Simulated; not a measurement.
# Gd₂Ga₈Co seen along its three axes

Gd₂Ga₈Co (space group P4/mmm, No. 123), a = 4.137 Å and c = 10.872 Å. This is the relaxed structure, by LDA.

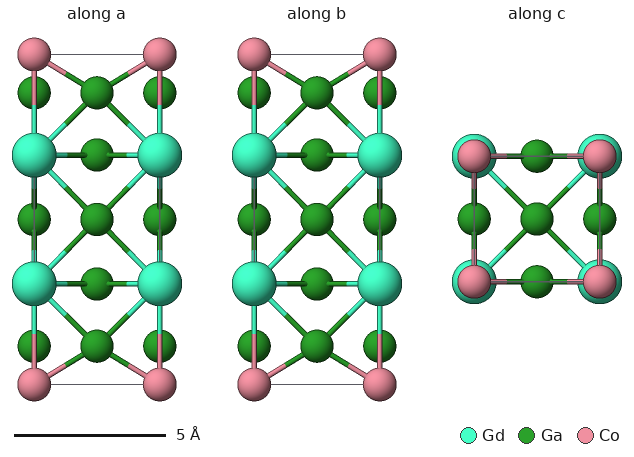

Down c the outline of the cell is a square, 4.14 Å on a side. The other two views show the cell's height c = 10.87 Å.

Atoms that lie behind one another merge in such a view: the 30 balls drawn show at 19 places down a, 19 places down b and 9 places down c.

Cost of the run (cell relaxation, LDA, spin-polarised, Gd2Ga8Co, 11 atoms, k-mesh 8×8×4, cutoff 420 eV): 12 min of wall time on 4 threads of Arm Neoverse V1, shared host.
